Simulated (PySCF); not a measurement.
## Stability calculation of MgH2S

MgH2S, SMILES [MgH][SH], computed with SVWN5/cc-pV(T+d)Z, RKS, sfX2C (PySCF 2.14.0).

The geometry comes from this level: PBE0-D4/def2-TZVP.

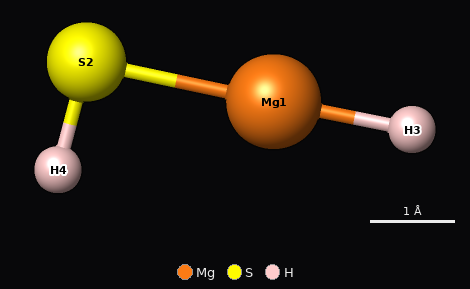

*The structure (ball-and-stick view, seen on its broad side; atoms are numbered from 1 in the order of the input). Sticks mark near contacts.*

Input (calc.py):
```python
from pyscf import gto, dft

molecule = gto.M(
    atom='start.xyz',
    basis='cc-pv(t+d)z',
    max_memory=1860,
    verbose=4,
    spin=0,
)

ks = dft.RKS(molecule, xc='svwn')
ks = ks.sfx2c1e()
ks = ks.density_fit(auxbasis='def2-universal-jfit')
ks.grids.level = 1
ks.level_shift = 1.0
ks.kernel()

e_tot = ks.e_tot
print('E = %.10f Eh' % e_tot)
mo_i, mo_e, stable_i, stable_e = ks.stability(internal=True, external=True, return_status=True)
print('stable: internal', stable_i, 'external', stable_e)
```

File start.xyz:
```
4

Mg    -0.036000    -0.777000     0.271800
S     -0.566100     1.000300    -1.081300
H      0.342700    -2.097900     1.261800
H      0.314900     1.814400    -0.472700
```

Run on 1 thread of Intel Xeon (Granite Rapids), 64 GiB of memory available, shared host.

Run as:
```bash
OMP_NUM_THREADS=1 python calc.py
```

The program's output:
```
PySCF version 2.14.0

[INPUT] num. atoms = 4
[INPUT] num. electrons = 30
[INPUT] charge = 0
[INPUT] spin (= nelec alpha-beta = 2S) = 0
[INPUT] symmetry False subgroup None
[INPUT] Mole.unit = angstrom
[INPUT] Symbol           X                Y                Z      unit          X                Y                Z       unit  Magmom
[INPUT]  1 Mg    -0.036000000000  -0.777000000000   0.271800000000 AA   -0.068030140484  -1.468317198787   0.513627560657 Bohr   0.0
[INPUT]  2 S     -0.566100000000   1.000300000000  -1.081300000000 AA   -1.069773959116   1.890293042402  -2.043360858492 Bohr   0.0
[INPUT]  3 H      0.342700000000  -2.097900000000   1.261800000000 AA    0.647609142888  -3.964456436725   2.384456423976 Bohr   0.0
[INPUT]  4 H      0.314900000000   1.814400000000  -0.472700000000 AA    0.595074756626   3.428719080411  -0.893273539082 Bohr   0.0

nuclear repulsion = 58.8812053282654
number of shells = 14
number of NR pGTOs = 163
number of NR cGTOs = 106
basis = cc-pv(t+d)z
ecp = {}

******** <class 'pyscf.df.df_jk.DFsfX2C1eRKS'> ********
method = DFsfX2C1eRKS
initial guess = minao
damping factor = 0
level_shift factor = 1.0
DIIS = <class 'pyscf.scf.diis.CDIIS'>
diis_start_cycle = 1
diis_space = 8
diis_damp = 0
SCF conv_tol = 1e-09
SCF conv_tol_grad = None
SCF max_cycles = 50
direct_scf = False
XC library pyscf.dft.libxc version 7.0.0
    S. Lehtola, C. Steigemann, M. J.T. Oliveira, and M. A.L. Marques.,  SoftwareX 7, 1–5 (2018)
XC functionals = svwn
    P. A. M. Dirac.,  Math. Proc. Cambridge Philos. Soc. 26, 376 (1930)
    F. Bloch.,  Z. Phys. 57, 545 (1929)
    S. H. Vosko, L. Wilk, and M. Nusair.,  Can. J. Phys. 58, 1200 (1980)
radial grids:
    Treutler-Ahlrichs [JCP 102, 346 (1995); DOI:10.1063/1.469408] (M4) radial grids

becke partition: Becke, JCP 88, 2547 (1988); DOI:10.1063/1.454033
pruning grids: <function nwchem_prune>
grids dens level: 1
symmetrized grids: False
atomic radii adjust function: <function treutler_atomic_radii_adjust>
small_rho_cutoff = 0

******** <class 'pyscf.x2c.sfx2c1e.SpinFreeX2CHelper'> ********
approx = 1e
xuncontract = 1
Set gradient conv threshold to 3.16228e-05
Initial guess from minao.
tot grids = 17496
init E= -598.358576001739
  HOMO = 0.115557667462625  LUMO = 0.608196463702364  gap/eV = 13.40538
cycle= 1 E= -598.29966693181  delta_E= 0.0589  |g|= 0.469  |ddm|= 3.55
  HOMO = -0.128286078852122  LUMO = 0.883257690482009  gap/eV = 27.52551
cycle= 2 E= -598.389248048133  delta_E= -0.0896  |g|= 0.203  |ddm|= 1.41
  HOMO = -0.198085883361525  LUMO = 0.912025135710305  gap/eV = 30.20766
cycle= 3 E= -598.40780381125  delta_E= -0.0186  |g|= 0.113  |ddm|= 0.643
  HOMO = -0.21485538734113  LUMO = 0.928101117018989  gap/eV = 31.10143
cycle= 4 E= -598.41470787535  delta_E= -0.0069  |g|= 0.0833  |ddm|= 0.303
  HOMO = -0.216886491566836  LUMO = 0.93255755938358  gap/eV = 31.27797
cycle= 5 E= -598.418354079114  delta_E= -0.00365  |g|= 0.0647  |ddm|= 0.162
  HOMO = -0.216722827496058  LUMO = 0.933927730570493  gap/eV = 31.31080
cycle= 6 E= -598.420532477825  delta_E= -0.00218  |g|= 0.0497  |ddm|= 0.0991
  HOMO = -0.218974905808707  LUMO = 0.934489107467051  gap/eV = 31.38735
cycle= 7 E= -598.421801892882  delta_E= -0.00127  |g|= 0.0394  |ddm|= 0.0678
  HOMO = -0.21851329567324  LUMO = 0.935337363460347  gap/eV = 31.39788
cycle= 8 E= -598.422589112186  delta_E= -0.000787  |g|= 0.0314  |ddm|= 0.0491
  HOMO = -0.219749634555088  LUMO = 0.935395800187989  gap/eV = 31.43311
cycle= 9 E= -598.423080013332  delta_E= -0.000491  |g|= 0.0256  |ddm|= 0.0371
  HOMO = -0.220037300904204  LUMO = 0.935367142706968  gap/eV = 31.44016
cycle= 10 E= -598.423402857801  delta_E= -0.000323  |g|= 0.0207  |ddm|= 0.029
  HOMO = -0.220141679071327  LUMO = 0.93561927205048  gap/eV = 31.44986
[... cycles 11 to 38 left out ...]
cycle= 39 E= -598.424045315367  delta_E= -9.67e-09  |g|= 0.00014  |ddm|= 0.00013
  HOMO = -0.220923455891068  LUMO = 0.935582774092542  gap/eV = 31.47014
cycle= 40 E= -598.4240453222  delta_E= -6.83e-09  |g|= 0.000119  |ddm|= 0.000108
  HOMO = -0.220924131655742  LUMO = 0.935582591913954  gap/eV = 31.47015
cycle= 41 E= -598.42404532704  delta_E= -4.84e-09  |g|= 0.000101  |ddm|= 9.01e-05
  HOMO = -0.220923519633587  LUMO = 0.935582677533034  gap/eV = 31.47014
cycle= 42 E= -598.424045330544  delta_E= -3.5e-09  |g|= 8.48e-05  |ddm|= 7.72e-05
  HOMO = -0.220923801478509  LUMO = 0.935582713848279  gap/eV = 31.47015
cycle= 43 E= -598.424045333022  delta_E= -2.48e-09  |g|= 7.19e-05  |ddm|= 6.51e-05
  HOMO = -0.220923994391336  LUMO = 0.935582652617443  gap/eV = 31.47015
cycle= 44 E= -598.424045334791  delta_E= -1.77e-09  |g|= 6.09e-05  |ddm|= 5.45e-05
  HOMO = -0.220924087928932  LUMO = 0.935582578202179  gap/eV = 31.47015
cycle= 45 E= -598.424045336055  delta_E= -1.26e-09  |g|= 5.16e-05  |ddm|= 4.64e-05
  HOMO = -0.220924373468893  LUMO = 0.935582507582537  gap/eV = 31.47016
cycle= 46 E= -598.424045336952  delta_E= -8.98e-10  |g|= 4.38e-05  |ddm|= 3.87e-05
  HOMO = -0.220924139450704  LUMO = 0.935582664736669  gap/eV = 31.47015
cycle= 47 E= -598.424045337599  delta_E= -6.47e-10  |g|= 3.71e-05  |ddm|= 3.29e-05
  HOMO = -0.220924294267192  LUMO = 0.935582597045536  gap/eV = 31.47016
cycle= 48 E= -598.424045338058  delta_E= -4.59e-10  |g|= 3.15e-05  |ddm|= 2.77e-05
  HOMO = -0.22091437426152  LUMO = -0.0644175590403284  gap/eV = 4.25850
```

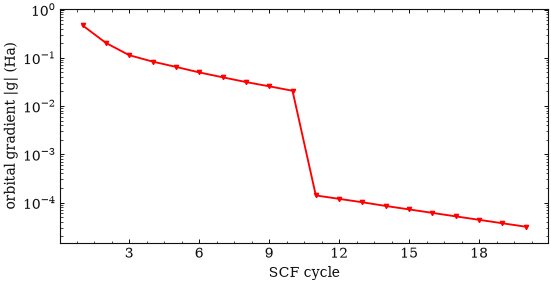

*Convergence of the self-consistent field: orbital gradient |g| against the SCF cycle.*

All cycles printed in the log are drawn one after another.

```
Extra cycle  E= -598.424045337693  delta_E= 3.64e-10  |g|= 5.84e-05  |ddm|= 0.000294
converged SCF energy = -598.424045337693
E = -598.4240453377 Eh
rhf_internal: lowest eigs of H = [1.47603981 1.5028895  1.54422061]
<class 'pyscf.df.df_jk.DFsfX2C1eRKS'> wavefunction is stable in the internal stability analysis
rhf_real2complex: lowest eigs of H = [3.33070035e-14 1.56573940e-01 1.76254960e-01]
<class 'pyscf.df.df_jk.DFsfX2C1eRKS'> wavefunction is stable in the real -> complex stability analysis
rhf_external: lowest eigs of H = [0.14455691 0.14812041 0.16125308]
<class 'pyscf.df.df_jk.DFsfX2C1eRKS'> wavefunction is stable in the RHF/RKS -> UHF/UKS stability analysis
stable: internal True external True
```

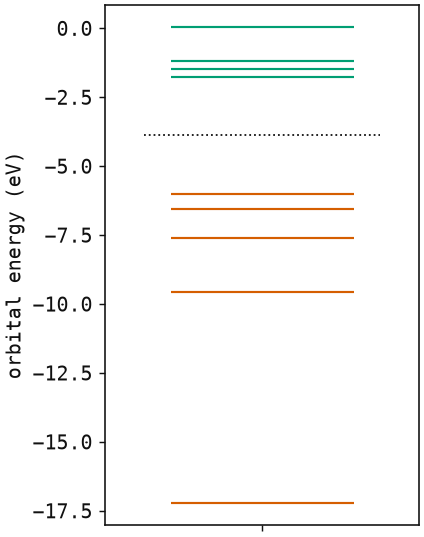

*Orbital energies near the frontier; the dotted line parts filled from empty levels, and levels within 0.02 eV of each other stand side by side.*

Highest filled −6.01 eV, lowest empty −1.75 eV, 4.26 eV apart.

Key numbers:

| quantity | value |
| --- | --- |
| outcome | converged |
| total energy | −598.424045 hartree |
| basis functions | 106 |
| SCF solution under orbital rotations | stable |
| HOMO | −6.01 eV |
| LUMO | −1.75 eV |
| dipole moment | 1.17 D |
| wall time | 19 s |
| peak memory | 0.17 GiB |

Remarks:

Settings chosen away from the usual ones: tied set to false; basis set to cc-pV(T+d)Z (from cc-pV(D+d)Z); shift set to 1.0; grid set to 1.
